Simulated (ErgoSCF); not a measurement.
**SVWN5/aug-cc-pVDZ run of CH2Cl2 (dichloromethane)**

What is the energy change on altering one bond length of CH2Cl2 (dichloromethane) at SVWN5/aug-cc-pVDZ? 

Program for the calculation: ErgoSCF 3.8.

6 further runs of the same task are left out: 3 that didn't finish, 3 set aside as unsound or not needed. Runs told in other sessions of the task aren't counted.

**Experimental background.**

From NIST CCCBDB, for the gas: dipole moment 1.6 D.

The results are compared with them further down.

### 1 Starting point

The species is CH2Cl2 (5 atoms), meant as a singlet with charge 0. SMILES: `ClCCl`. Geometry: relaxed at PBE0-D4/def2-TZVP.

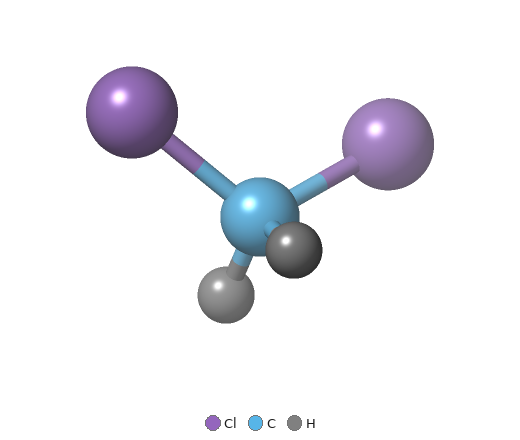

Viewed from a chosen angle; chlorine purple, carbon blue, hydrogen grey.

### 2 The energy at SVWN5/aug-cc-pVDZ

Contents of run.inp:

```
set_nthreads("env")
molecule_inline
Cl   3.08167088  -0.63999355   0.50145772
C   -0.19103241  -0.15622366   0.11884488
Cl  -0.89614592   2.42725872  -1.86092670
H   -0.99212511  -1.84569551  -0.72582491
H   -1.00232963   0.21467289   1.96646790
EOF
XC.sparse_mode = 0
XC.radint = 1e-11
tmpdir = "."
XC.angint = 41
scf.convergence_threshold = 1e-06
scf.use_diagonalization = 1
basis = "aug-cc-pVDZ"
scf.output_mulliken_pop = 1
scf.max_number_of_iterations = 120
run "SVWN5"
```

The basis set aug-cc-pVDZ is read from a file made from the Basis Set Exchange's data (not shown).

Command:

```bash
$ ergo < run.inp
```

What it wrote:

```text
[...]
INSC SCF_general constructor, number of basis functions: 95
[...]
INSC Energy   1 =       -366.85645602190
[...]
INDE E_LUMO =         -0.05317406782
[...]
INSC Energy  26 =       -956.38038236941  ( diff     -0.000000000059117 )
[...]
RESC CONVERGED after  26 iterations.
RESC FINAL ENERGY:       -956.38038236941
[...]
INSC SCF: dipole_moment_x [atomic units] =      -0.44827311
INSC SCF: dipole_moment_y [atomic units] =      -0.36659264
INSC SCF: dipole_moment_z [atomic units] =       0.27884857
[...]
```

Run time: 2.8 min. Hardware: 1 thread of Arm Neoverse N1, shared host.

### 3 The distorted shape, same level

Contents of run.inp:

```
set_nthreads("env")
molecule_inline Angstrom
Cl     1.817315    -1.022232     0.789186
C      0.085475    -0.766232     0.586716
Cl    -0.474220     1.284450    -0.984760
H     -0.338445    -1.660262     0.139736
H     -0.343845    -0.569962     1.564436
EOF
scf.convergence_threshold = 1e-06
basis = "aug-cc-pVDZ"
scf.max_number_of_iterations = 120
scf.use_diagonalization = 1
XC.radint = 1e-11
XC.angint = 41
scf.output_mulliken_pop = 1
tmpdir = "."
XC.sparse_mode = 0
run "SVWN5"
```

The basis set aug-cc-pVDZ is read from a file made from the Basis Set Exchange's data (not shown).

Command:

```bash
$ ergo run.inp
```

What it wrote:

```text
[...]
INSC SCF_general constructor, number of basis functions: 95
[...]
INSC Energy   1 =       -362.60251417605
[...]
INDE E_LUMO =         -0.20242117302
[...]
INSC Energy  37 =       -956.29444275982  ( diff     -0.000000000007049 )
[...]
RESC CONVERGED after  37 iterations.
RESC FINAL ENERGY:       -956.29444275982
[...]
INSC SCF: dipole_moment_x [atomic units] =       0.17948187
INSC SCF: dipole_moment_y [atomic units] =      -1.24119857
INSC SCF: dipole_moment_z [atomic units] =       0.95054775
[...]
```

Run time: 3.7 min. Hardware: 1 thread of Arm Neoverse N1, shared host; peak memory 0.32 GiB.

### 4 Summary of results

At SVWN5/aug-cc-pVDZ:

| quantity | value |
| --- | --- |
| first shape: total energy | -956.38038 Eh |
| first shape: dipole moment | 1.63 D |
| distorted shape: total energy | -956.29444 Eh |
| distorted shape: dipole moment | 4.00 D |
| energy change with the C2–Cl3 bond stretched from 1.762 to 2.643 Å | 2.339 eV |

In words: One bond (distorted shape) is far stretched, which a spin-restricted single reference describes badly; a broken-symmetry solution may lie lower. With the C2–Cl3 bond stretched from 1.762 to 2.643 Å the energy rises by 2.34 eV (54 kcal/mol). The first shape isn't relaxed at this level, so the change isn't measured from a minimum. A restricted reference can't describe the breaking bond well at this length. The measured dipole moment is 1.60 D (NIST CCCBDB); the computed value is 0.03 D (2.1 %) too high.
